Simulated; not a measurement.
**Si (Fd-3m): scan of the energy under strain from a Python script**

Wanted for Si (Fd-3m): a scan of the energy under strain.

The COD entry's cell or inner coordinates are ideal or old and differ from later refinements, so a difference from it is no clean test against experiment.

Computed with the Python package of the program. Level of theory: DFT PBE, plane waves, PAW.

### 1 Starting point

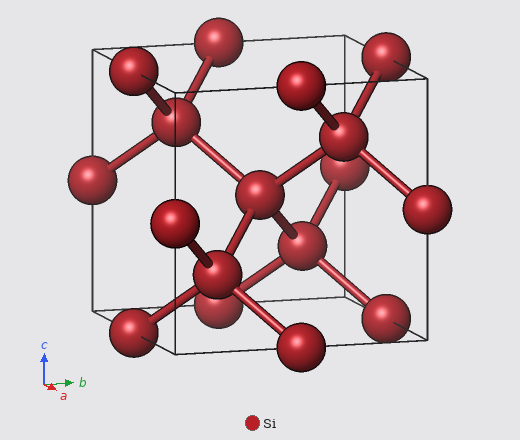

The starting structure, viewed slightly off an axis; silicon red. The cell is the conventional one. Atoms on cell faces are repeated.

The script holds or builds the structure itself.

### 2 Script

si.py reads:

```python
'''A rhombohedral strain scan of Si.'''

import dft as az
import numpy as np

VECTORS = np.array([
    [0.0, 2.71356, 2.71356],
    [2.71356, 0.0, 2.71356],
    [2.71356, 2.71356, 0.0],
])
SITES = [
    ('Si', (0.75, 0.75, 0.75)),
    ('Si', (0.5, 0.5, 0.5)),
]


def crystal_on(cell):
    crystal = az.Crystal(lattice=az.Lattice.of(cell))
    for symbol, position in SITES:
        crystal = crystal.atom(symbol, position)
    return crystal


def main() -> None:
    # clamped ions: the fractional positions stay as typed
    values = np.linspace(-0.03, 0.03, 5)
    energies = []
    for d in values:
        strain = d / 2 * (np.ones((3, 3)) - np.eye(3))
        cell = VECTORS @ (np.eye(3) + strain)
        job = (
            crystal_on(cell).calculation()
            .functional('PBE')
            .pseudopotentials('paw')
            .occupations('fermi_dirac', width=0.02)
            .basis(520)
            .kpoints(6, 6, 6)
        )
        report = job.run().report
        energies.append(report['free_energy_ev'] / len(SITES))
        print(f'd = {d:+.4f}  F = {energies[-1]:.5f} eV/atom')
    energies = np.array(energies)

    for value, e in zip(values, energies):
        print(f'strain {value:7.3f}   E - Emin = {1000 * (e - energies.min()):9.3f} meV/atom')
    np.savetxt('strain.csv', np.column_stack([values, energies]), fmt='%.6f', delimiter=',', header='strain,energy_eV_per_atom')
    curvature = 2 * np.polyfit(values, energies, 3)[1]
    volume = abs(np.linalg.det(VECTORS)) / len(SITES)
    print(f'd2E/dd2 over the volume: {curvature / volume * 160.21766:.1f} GPa')


if __name__ == '__main__':
    main()
```

### 3 What the engine is handed

The package turns the script's settings into the engine's input (first run):

```yaml
crystal:
  lattice:
    - [-0.0814068, 2.6728566000000002, 2.6728566000000002]
    - [2.6728566000000002, -0.0814068, 2.6728566000000002]
    - [2.6728566000000002, 2.6728566000000002, -0.0814068]
  atoms:
    - { symbol: Si, position: [0.75, 0.75, 0.75] }
    - { symbol: Si, position: [0.5, 0.5, 0.5] }
basis:
  ecutwfc: 520.0
kpoints:
  mp_grid:
    grid: [6, 6, 6]
hamiltonian:
  xc: pbe
  pseudopotentials:
    kind: paw
scf:
  occupations:
    method: fermi_dirac
    width: 0.02
```

### 4 Launch

Run with:

```console
> python si.py
```

The log of the run:

```text
d = -0.0300  F = -635.77624 eV/atom
d = -0.0150  F = -635.79051 eV/atom
d = +0.0000  F = -635.79510 eV/atom
d = +0.0150  F = -635.79074 eV/atom
d = +0.0300  F = -635.77807 eV/atom
strain  -0.030   E - Emin =    18.863 meV/atom
strain  -0.015   E - Emin =     4.588 meV/atom
strain   0.000   E - Emin =     0.000 meV/atom
strain   0.015   E - Emin =     4.358 meV/atom
strain   0.030   E - Emin =    17.026 meV/atom
d2E/dd2 over the volume: 319.9 GPa
```

It took 3.5 s on 1 thread of Arm Neoverse V2, shared host; peak memory 0.34 GiB.

File strain.csv afterwards:

```csv
# strain,energy_eV_per_atom
-0.030000,-635.776236
-0.015000,-635.790511
0.000000,-635.795099
0.015000,-635.790741
0.030000,-635.778073
```

### 5 What changed from run to run

The engine's inputs for some of the other runs:

Run 3, against run 1:

```diff
@@ -3,3 +3,3 @@
-    - [-0.0814068, 2.6728566000000002, 2.6728566000000002]
-    - [2.6728566000000002, -0.0814068, 2.6728566000000002]
-    - [2.6728566000000002, 2.6728566000000002, -0.0814068]
+    - [0.0, 2.71356, 2.71356]
+    - [2.71356, 0.0, 2.71356]
+    - [2.71356, 2.71356, 0.0]
```

Run 4, against run 1:

```diff
@@ -3,3 +3,3 @@
-    - [-0.0814068, 2.6728566000000002, 2.6728566000000002]
-    - [2.6728566000000002, -0.0814068, 2.6728566000000002]
-    - [2.6728566000000002, 2.6728566000000002, -0.0814068]
+    - [0.0407034, 2.7339117, 2.7339117]
+    - [2.7339117, 0.0407034, 2.7339117]
+    - [2.7339117, 2.7339117, 0.0407034]
```

Run 5, against run 1:

```diff
@@ -3,3 +3,3 @@
-    - [-0.0814068, 2.6728566000000002, 2.6728566000000002]
-    - [2.6728566000000002, -0.0814068, 2.6728566000000002]
-    - [2.6728566000000002, 2.6728566000000002, -0.0814068]
+    - [0.0814068, 2.7542634, 2.7542634]
+    - [2.7542634, 0.0814068, 2.7542634]
+    - [2.7542634, 2.7542634, 0.0814068]
```

### 6 The engine's runs

The 5 runs, in the order started:

```csv
run,strain,energy from run 3 (meV/atom),SCF cycles,CPU time (s)
1,-0.030,18.86,6,0.69
2,-0.015,4.59,6,0.64
3,0.000,0.00,6,0.37
4,0.015,4.36,6,0.64
5,0.030,17.03,6,0.67
```

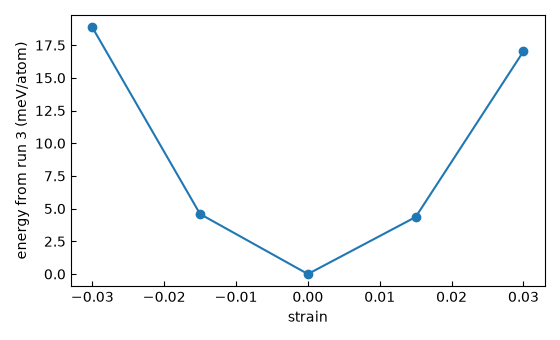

Energy against strain; lines join the points.

### 7 Results

| quantity | value |
| --- | --- |
| curvature under the strain | 319.9 GPa |
| runs compared | 5 |
| range of energy | 18.86 meV/atom |
| lowest point, strain | 0.000 |

**Reading.** Against the unstrained cell the energy per atom changes by +18.86 meV at one end of the scan and +17.03 meV at the other, and its second derivative over the volume is 319.9 GPa. The curvature belongs to this strain pattern and to the cell's stress; it equals a single elastic constant only for simple patterns. Of the deposited cell: the entry's cell lengths or inner coordinates differ somewhat from later room-temperature determinations. The ions keep their fractional positions (clamped ions).
